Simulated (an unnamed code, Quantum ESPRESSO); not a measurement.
# SmP (Fm-3m): electron-phonon coupling, part 2 of 4

Aim: phonons of metallic SmP (Fm-3m) and how strongly they couple to the electrons.

Quantum ESPRESSO 7.5; DFT PBEsol, scalar-relativistic, plane waves, PseudoDojo norm-conserving, 4f in core pseudopotentials.

So far. Step 2 (A first look): No gap opens on this mesh, so smearing is kept; the start stands at -2.2 GPa. Step 4 (Self-consistent run for the response): The cell stands at -0.096 GPa, close enough for phonons. The relaxed cell has a = 5.712 Å (conventional setting).

## Step 7: Phonons on a q mesh

Linear response treats each wavevector in the unit cell, with no supercell; the 4×4×4 mesh fixes the range of the force constants to be had. The change of the potential is kept for the electron-phonon matrix elements.

ph.in

```
phonons
 &inputph
    prefix='x',
    outdir='./tmp',
    fildyn='x.dyn',
    tr2_ph=1.0d-18,
    alpha_mix(1)=0.4,
    nmix_ph=8,
    ldisp=.true.,
    nq1=4,
    nq2=4,
    nq3=4,
    electron_phonon='interpolated',
    fildvscf='dvscf',
    el_ph_sigma=0.005,
    el_ph_nsigma=10,
 /
```

The run is started by

```bash
OMP_NUM_THREADS=1 mpirun -n 4 ph.x -nk 4 -in ph.in > ph.out
```

Numbers of over 12 decimals in the logs are rounded to 6 here.

The program printed:

```text
[banners, grids, parts of the stress and lines that vanish by symmetry left out]
[banner, memory and clock lines left out]
Program PHONON v.7.5

[...]
Exchange-correlation= PBESOL
                           (   1   4  10   8   0   0   0)
[...]
(   8 q-points):
[...]
kinetic-energy cut-off    =      42.0000  Ry
     charge density cut-off    =     168.0000  Ry
     convergence threshold     =      1.0E-18
[...]
Exchange-correlation= PBESOL
                           (   1   4  10   8   0   0   0)
[...]
q = (   0.0000000   0.0000000   0.0000000 )
     49 Sym.Ops. (with q -> -q+G )
     G cutoff =  247.9496  (  11575 G-vectors)     FFT grid: ( 32, 32, 32)
     number of k points=    72  Marzari-Vanderbilt smearing, width (Ry)=  0.0200
[...]
Mode symmetry, O_h (m-3m)  point group:
[...]
Representation #   1 modes #   1   2   3
[...]
End of self-consistent calculation
     Convergence has been achieved
     Representation #   2 modes #   4   5   6
[...]
End of self-consistent calculation
     Convergence has been achieved
[...]
q = (    0.000000000   0.000000000   0.000000000 )
[...]
freq (    1) =      -0.178316 [THz] =      -5.947979 [cm-1]
     freq (    2) =      -0.178316 [THz] =      -5.947979 [cm-1]
     freq (    3) =      -0.178316 [THz] =      -5.947979 [cm-1]
     freq (    4) =       6.811333 [THz] =     227.201603 [cm-1]
     freq (    5) =       6.811333 [THz] =     227.201603 [cm-1]
     freq (    6) =       6.811333 [THz] =     227.201603 [cm-1]
[...]
Mode symmetry, O_h (m-3m)  point group:
     freq (   1-   3) =         -5.9  [cm-1]   --> T_1u G_15  G_4- I
     freq (   4-   6) =        227.2  [cm-1]   --> T_1u G_15  G_4- I
[...]
lambda(    1)=  0.0000   gamma=    0.01 GHz
     lambda(    2)=  0.0000   gamma=    0.02 GHz
     lambda(    3)=  0.0000   gamma=    0.02 GHz
     lambda(    4)=  0.1099   gamma=    8.89 GHz
     lambda(    5)=  0.1152   gamma=    9.32 GHz
     lambda(    6)=  0.1152   gamma=    9.32 GHz
[...]
Mode symmetry, C_3v (3m)   point group:
[...]
Representation #   1 mode #   1
[...]
End of self-consistent calculation
     Convergence has been achieved
     Representation #   2 mode #   2
[...]
End of self-consistent calculation
     Convergence has been achieved
     Representation #   3 modes #   3   4
[...]
Convergence has been achieved
     Representation #   4 modes #   5   6
[...]
Convergence has been achieved
[...]
q = (   -0.176776695   0.176776695  -0.176776695 )
[...]
freq (    1) =       2.336832 [THz] =      77.948324 [cm-1]
     freq (    2) =       2.336832 [THz] =      77.948324 [cm-1]
     freq (    3) =       3.350280 [THz] =     111.753300 [cm-1]
     freq (    4) =       7.309341 [THz] =     243.813356 [cm-1]
     freq (    5) =       7.309341 [THz] =     243.813356 [cm-1]
     freq (    6) =       8.870192 [THz] =     295.877761 [cm-1]
[...]
Mode symmetry, C_3v (3m)   point group:
     freq (   1-   2) =         77.9  [cm-1]   --> E    L_3
     freq (   3-   3) =        111.8  [cm-1]   --> A_1  L_1
     freq (   4-   5) =        243.8  [cm-1]   --> E    L_3
     freq (   6-   6) =        295.9  [cm-1]   --> A_1  L_1
[...]
lambda(    1)=  0.0005   gamma=    0.00 GHz
     lambda(    2)=  0.0005   gamma=    0.00 GHz
     lambda(    3)=  0.0021   gamma=    0.04 GHz
     lambda(    4)=  0.0017   gamma=    0.16 GHz
     lambda(    5)=  0.0017   gamma=    0.16 GHz
     lambda(    6)=  0.0061   gamma=    0.83 GHz
[...]
Mode symmetry, D_3d (-3m)  point group:
[...]
Representation #   1 mode #   1
[...]
Convergence has been achieved
     Representation #   2 modes #   2   3
[...]
Convergence has been achieved
     Representation #   3 mode #   4
[...]
Convergence has been achieved
     Representation #   4 modes #   5   6
[...]
Convergence has been achieved
[...]
q = (    0.353553391  -0.353553391   0.353553391 )
[...]
freq (    1) =       3.269360 [THz] =     109.054097 [cm-1]
     freq (    2) =       3.269360 [THz] =     109.054097 [cm-1]
[...]
Mode symmetry, D_3d (-3m)  point group:
     freq (   1-   2) =        109.1  [cm-1]   --> E_u  L_3'
     freq (   3-   3) =        168.4  [cm-1]   --> A_2u L_2'
     freq (   4-   5) =        252.8  [cm-1]   --> E_g  L_3
     freq (   6-   6) =        302.8  [cm-1]   --> A_1g L_1
[...]
lambda(    1)=  0.0000   gamma=    0.00 GHz
     lambda(    2)=  0.0000   gamma=    0.00 GHz
[...]
Mode symmetry, C_4v (4mm)  point group:
[...]
Convergence has been achieved
[...]
Convergence has been achieved
[...]
Convergence has been achieved
[...]
Convergence has been achieved
[...]
q = (    0.000000000   0.353553391   0.000000000 )
[...]
Mode symmetry, C_4v (4mm)  point group:
     freq (   1-   2) =         64.6  [cm-1]   --> E    G_5 D_5
     freq (   3-   3) =        125.0  [cm-1]   --> A_1  G_1 D_1
     freq (   4-   5) =        239.8  [cm-1]   --> E    G_5 D_5
     freq (   6-   6) =        282.2  [cm-1]   --> A_1  G_1 D_1
[...]
Mode symmetry, C_s (m)     point group:
[...]
q = (    0.530330086  -0.176776695   0.530330086 )
[...]
Mode symmetry, C_s (m)     point group:
     freq (   1-   1) =        104.5  [cm-1]   --> A''
     freq (   2-   2) =        113.8  [cm-1]   --> A'
     freq (   3-   3) =        140.1  [cm-1]   --> A'
     freq (   4-   4) =        245.7  [cm-1]   --> A''
     freq (   5-   5) =        261.5  [cm-1]   --> A'
     freq (   6-   6) =        285.3  [cm-1]   --> A'
[...]
Mode symmetry, C_2v (mm2)  point group:
[...]
q = (    0.353553391   0.000000000   0.353553391 )
[...]
Mode symmetry, C_2v (mm2)  point group:
     freq (   1-   1) =         89.6  [cm-1]   --> B_2  D_4  S_4
     freq (   2-   2) =        109.6  [cm-1]   --> B_1  D_3  S_3
     freq (   3-   3) =        149.3  [cm-1]   --> A_1  D_1  S_1
     freq (   4-   4) =        255.2  [cm-1]   --> B_1  D_3  S_3
     freq (   5-   5) =        257.5  [cm-1]   --> B_2  D_4  S_4
     freq (   6-   6) =        293.3  [cm-1]   --> A_1  D_1  S_1
[...]
Mode symmetry, D_4h(4/mmm) point group:
[...]
Convergence has been achieved
[...]
Convergence has been achieved
[...]
Convergence has been achieved
[...]
Convergence has been achieved
[...]
q = (    0.000000000  -0.707106781   0.000000000 )
[...]
freq (    5) =       6.969878 [THz] =     232.490109 [cm-1]
     freq (    6) =       8.040980 [THz] =     268.218220 [cm-1]
[...]
Mode symmetry, D_4h(4/mmm) point group:
     freq (   1-   2) =         95.8  [cm-1]   --> E_u  X_5' M_5'
     freq (   3-   3) =        124.1  [cm-1]   --> A_2u X_4' M_4'
     freq (   4-   5) =        232.5  [cm-1]   --> E_u  X_5' M_5'
     freq (   6-   6) =        268.2  [cm-1]   --> A_2u X_4' M_4'
[...]
lambda(    5)=  0.4142   gamma=   35.08 GHz
     lambda(    6)=  0.0426   gamma=    4.80 GHz
[...]
Mode symmetry, D_2d (-42m) point group:
[...]
Representation #   1 mode #   1
[...]
Convergence has been achieved
     Representation #   2 mode #   2
[...]
Convergence has been achieved
     Representation #   3 modes #   3   4
[...]
End of self-consistent calculation
     Convergence has been achieved
     Representation #   4 modes #   5   6
[...]
End of self-consistent calculation
     Convergence has been achieved
[...]
q = (   -0.353553391  -0.707106781   0.000000000 )
[...]
freq (    1) =       3.335773 [THz] =     111.269404 [cm-1]
     freq (    2) =       3.335773 [THz] =     111.269404 [cm-1]
     freq (    3) =       4.067620 [THz] =     135.681206 [cm-1]
     freq (    4) =       7.813573 [THz] =     260.632756 [cm-1]
     freq (    5) =       7.813573 [THz] =     260.632756 [cm-1]
     freq (    6) =       8.279109 [THz] =     276.161357 [cm-1]
[...]
Mode symmetry, D_2d (-42m) point group:
     freq (   1-   2) =        111.3  [cm-1]   --> E    X_5  W_3
     freq (   3-   3) =        135.7  [cm-1]   --> B_2  X_3  W_2
     freq (   4-   5) =        260.6  [cm-1]   --> E    X_5  W_3
     freq (   6-   6) =        276.2  [cm-1]   --> A_1  X_1  W_1
[...]
lambda(    1)=  0.0145   gamma=    0.28 GHz
     lambda(    2)=  0.0146   gamma=    0.28 GHz
     lambda(    3)=  0.0039   gamma=    0.11 GHz
     lambda(    4)=  0.0231   gamma=    2.45 GHz
     lambda(    5)=  0.0231   gamma=    2.45 GHz
     lambda(    6)=  0.0124   gamma=    1.49 GHz
[...]
5  -0.707106781  -0.353553391   0.000000000
          6  -0.000000000  -0.353553391  -0.707106781


[key lines of the parts left out:]
the Fermi energy is     9.9387 ev
```

Numbers from this step:

| Property | Result |
| --- | --- |
| largest acoustic frequency at the zone centre before the sum rule | -5.95 cm⁻¹ |
| highest optical zone-centre mode (no LO-TO term) | 227.2 cm⁻¹ |
| lowest optical zone-centre mode | 227.2 cm⁻¹ |
| lowest mode on the q mesh (acoustic ones at the zone centre apart) | 64.58 cm⁻¹ |

Frequencies (cm⁻¹) at each irreducible wavevector; negative means imaginary. Frequencies by wavevector:

```
  q (fractions)  star  mode 1  mode 2  mode 3  mode 4  mode 5  mode 6
          0 0 0     1   -5.95   -5.95   -5.95   227.2   227.2   227.2
       0 0 0.25     8   77.95   77.95   111.8   243.8   243.8   295.9
       0 0 -0.5     4     109     109   168.4   252.8   252.8   302.8
    0 0.25 0.25     6   64.58   64.58     125   239.8   239.8   282.2
    0 0.25 -0.5    24   104.5   113.8   140.1   245.7   261.5   285.3
   0 0.25 -0.25    12   89.63   109.6   149.3   255.2   257.5   293.3
    0 -0.5 -0.5     3    95.8    95.8   124.1   232.5   232.5   268.2
0.25 -0.5 -0.25     6   111.3   111.3   135.7   260.6   260.6   276.2
```

Couplings of single modes at a Gaussian broadening of 0.02 Ry, as ph.x prints them; it sets λ to zero for modes under 20 cm⁻¹. Mode couplings, the first 40 of 42 rows:

```
  q (fractions)  mode  frequency (cm⁻¹)        λ  linewidth γ (GHz)
       0 0 0.25     1             77.95  5.00e-4                  0
       0 0 0.25     2             77.95  5.00e-4                  0
       0 0 0.25     3             111.8   0.0021               0.04
       0 0 0.25     4             243.8   0.0017               0.16
       0 0 0.25     5             243.8   0.0017               0.16
       0 0 0.25     6             295.9   0.0061               0.83
       0 0 -0.5     1               109        0                  0
       0 0 -0.5     2               109        0                  0
       0 0 -0.5     3             168.4        0                  0
       0 0 -0.5     4             252.8        0                  0
       0 0 -0.5     5             252.8        0                  0
       0 0 -0.5     6             302.8        0                  0
    0 0.25 0.25     1             64.58     0.02               0.13
    0 0.25 0.25     2             64.58   0.0185               0.12
    0 0.25 0.25     3               125   0.0415               1.02
    0 0.25 0.25     4             239.8   0.2147              19.35
    0 0.25 0.25     5             239.8   0.1935              17.44
    0 0.25 0.25     6             282.2   0.0422               5.26
    0 0.25 -0.5     1             104.5   0.0013               0.02
    0 0.25 -0.5     2             113.8  7.00e-4               0.01
    0 0.25 -0.5     3             140.1  4.00e-4               0.01
    0 0.25 -0.5     4             245.7   0.0067               0.64
    0 0.25 -0.5     5             261.5   0.0013               0.14
    0 0.25 -0.5     6             285.3    0.001               0.13
   0 0.25 -0.25     1             89.63  3.00e-4                  0
   0 0.25 -0.25     2             109.6  1.00e-4                  0
   0 0.25 -0.25     3             149.3   0.0025               0.09
   0 0.25 -0.25     4             255.2   0.0032               0.33
   0 0.25 -0.25     5             257.5  1.00e-4               0.01
   0 0.25 -0.25     6             293.3   0.0022                0.3
    0 -0.5 -0.5     1              95.8   0.0488                0.7
    0 -0.5 -0.5     2              95.8   0.0469               0.67
    0 -0.5 -0.5     3             124.1   0.0401               0.97
    0 -0.5 -0.5     4             232.5   0.4085              34.59
    0 -0.5 -0.5     5             232.5   0.4142              35.08
    0 -0.5 -0.5     6             268.2   0.0426                4.8
0.25 -0.5 -0.25     1             111.3   0.0145               0.28
0.25 -0.5 -0.25     2             111.3   0.0146               0.28
0.25 -0.5 -0.25     3             135.7   0.0039               0.11
0.25 -0.5 -0.25     4             260.6   0.0231               2.45
```

Optical modes; normalised displacements of the dynamical-matrix file. The modes at Γ (shares of kinetic energy by element, %):

```
mode  frequency (cm⁻¹)  symmetry  Sm %  P %
   1             227.2       T1u    17   83
   2             227.2       T1u    17   83
   3             227.2       T1u    17   83
```

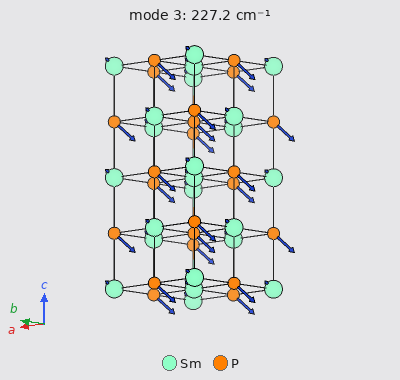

Displacement patterns of mode 3 at Γ; arrows are exaggerated. 1×1×2 conventional cells are drawn. Some periodic images of atoms are drawn too.

The acoustic modes at Γ come out as far as 6.0 cm⁻¹ from zero, where they should vanish, a small numerical error.

## Step 8: Fourier transform to real space

The dynamical matrices of the mesh are Fourier-transformed to force constants in real space.

q2r.in

```
 &input
    fildyn='x.dyn',
    zasr='crystal',
    flfrc='x.fc',
    la2F=.true.,
 /
```

The run is started by

```bash
q2r.x < q2r.in > q2r.out
```

The program printed:

```text
[banners, grids, parts of the stress and lines that vanish by symmetry left out]
[banner, memory and clock lines left out]
Program Q2R v.7.5

  reading grid info from file x.dyn0

  reading force constants from file x.dyn1
  Dielectric Tensor not found
  nqs=            1
 q=   0.00000000  0.00000000  0.00000000
  reading force constants from file x.dyn2
  nqs=            8
 q=  -0.17677670  0.17677670 -0.17677670
[...]
reading force constants from file x.dyn7
  nqs=            3
[...]
reading force constants from file x.dyn8
  nqs=            6
[...]
q=  -0.70710678 -0.35355339  0.00000000
 q=  -0.00000000 -0.35355339 -0.70710678

      q-space grid ok, #points =   64

      fft-check success (sum of imaginary terms < 10^-12)

   Preparing gamma for a2F

 Broadening =      0.005
      q-space grid ok, #points =   64

      fft-check success (sum of imaginary terms < 10^-12)

 Broadening =      0.010
[...]
Broadening =      0.045
      q-space grid ok, #points =   64

      fft-check success (sum of imaginary terms < 10^-12)

 Broadening =      0.050
      q-space grid ok, #points =   64

      fft-check success (sum of imaginary terms < 10^-12)
```

## Step 9: Dispersion

From the force constants any wavevector is cheap; points of the mesh come back as solved, but for the sum rule and, in polar crystals, the LO-TO term at Γ; the rest is interpolation.

matdyn.in

```
 &input
    asr='crystal',
    flfrc='x.fc',
    flfrq='x.freq',
    flvec='x.modes',
    q_in_band_form=.true.,
    q_in_cryst_coord=.true.,
 /
8
  0.0000000   0.0000000   0.0000000  12  ! GAMMA
  0.0000000   0.5000000   0.5000000  12  ! X
 -0.0000000   0.6250000   0.3750000   1  ! U
 -0.3750000   0.3750000  -0.0000000  12  ! K
  0.0000000   0.0000000   0.0000000  12  ! GAMMA
 -0.0000000   0.5000000  -0.0000000  12  ! L
 -0.2500000   0.5000000   0.2500000  12  ! W
  0.0000000   0.5000000   0.5000000   1  ! X
```

The run is started by

```bash
matdyn.x -in matdyn.in > matdyn.out
```

The program printed:

```text
[banner, memory and clock lines left out]
Program MATDYN v.7.5

 mass for atomic type   1 not given; uses mass from file x.fc
 mass for atomic type   2 not given; uses mass from file x.fc
 Norm of the difference between old and new effective charges:    0.000000

 Norm of the difference between old and new force-constants:   5.29857e-05

     Message from routine matdyn:
     Z* not found in file x.fc, TO-LO splitting at q=0 will be absent!
     Message from routine matdyn:
     Z* not found in file x.fc, TO-LO splitting at q=0 will be absent!

Note: The following floating-point exceptions are signalling: IEEE_UNDERFLOW_FLAG
```

This step gave:

```
lowest frequency on the path      : 0 cm⁻¹
mean frequency                    : 186.5 cm⁻¹
Debye temperature (second moment) : 377 K
logarithmic mean frequency        : 167.3 cm⁻¹
```

Matdyn.x, sum rule crystal. The phonon branches at the labelled points (cm⁻¹):

```
    point  branch 1  branch 2  branch 3  branch 4  branch 5  branch 6
        Γ         0         0         0       227       227       227
        X        96        96       124       232       232       268
        U       110       117       130       246       265       277
jump to K       110       117       130       246       265       277
        Γ         0         0         0       227       227       227
        L       109       109       168       253       253       303
        W       111       111       136       261       261       276
        X        96        96       124       232       232       268
```

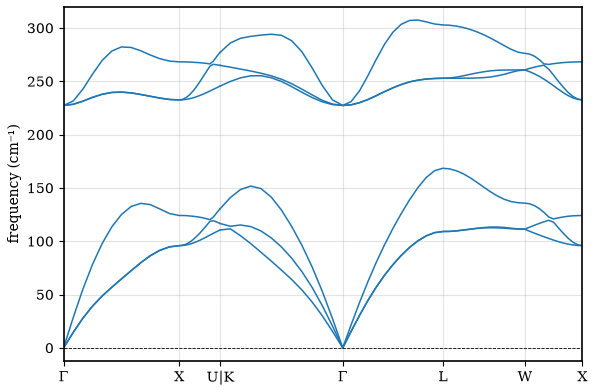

Phonon branches along the path.

Lowest modes at the softest wavevector of the mesh; phase exp(i q.(R + tau)). The modes at q = (0.250, 0.000, 0.250) (shares of kinetic energy by element, %):

```
mode  frequency (cm⁻¹)  Sm %  P %
   1              64.6    87   13
   2              64.6    87   13
   3             125.0    97    3
   4             239.8    13   87
   5             239.8    13   87
   6             282.2     3   97
```

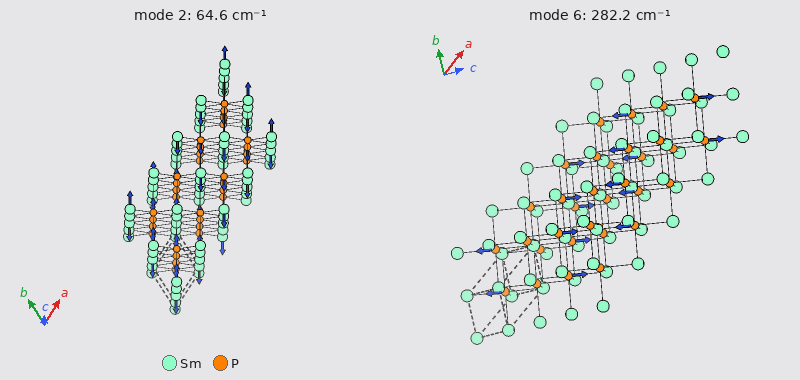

Displacement patterns of modes 2 and 6 at q = (0.250, 0.000, 0.250); arrows are exaggerated. Bonds to atoms that aren't drawn are left out. 4×2×4 cells are drawn. The axes are those of the cell as run, not the conventional ones. Some periodic images of atoms are drawn too.

Force constants by pair (phonopy on the run's constants); pairs near half the supercell's span include their periodic images. Pair force constants, by row:

```
atom  neighbour  distance (Å)  third of the trace (eV/Å²)  along the pair's line (eV/Å²)
 Sm1     itself             0                       8.672                              –
 Sm1          P         2.856                     -0.9877                         -2.037
 Sm1         Sm         4.039                     -0.2113                         -1.054
 Sm1          P         4.947                     -0.0377                        -0.0141
 Sm1         Sm         5.712                      -0.189                        -0.5694
 Sm1          P         6.387                      0.0549                         0.1797
 Sm1         Sm         6.996                      0.0155                         0.0243
  P2     itself             0                       7.575                              –
  P2         Sm         2.856                     -0.9877                         -2.037
  P2          P         4.039                     -0.0885                         -0.474
  P2         Sm         4.947                     -0.0377                        -0.0141
  P2          P         5.712                     -0.1872                        -0.5105
  P2         Sm         6.387                      0.0549                         0.1797
  P2          P         6.996                      0.0054                       -8.00e-4
```

Harmonic mean-square displacement, third of the trace. Mean-square displacements:

```
T (K)  Sm1 U_eq (Å²)  P2 U_eq (Å²)
    0        0.00105        0.0023
  100        0.00181       0.00276
  300        0.00476       0.00546
  600        0.00938       0.01029
```

Mode patterns, pair constants, displacements and means over the zone were worked out by phonopy from the force constants of q2r.x.

All branches are real along the path.

(Part 2 of 4 ends here.)

[Host names and launcher messages were left out of these logs when they were recorded.]

[Logs are printed without paths, hosts, clocks, repeated set-up lines and the standing remarks that a program may print on its own settings, such as how far it seeks lower states.]

[Hosts, paths, dates, database ids (printed as entryN), source tags and the programs' standing remarks are cut or masked in the printed files.]
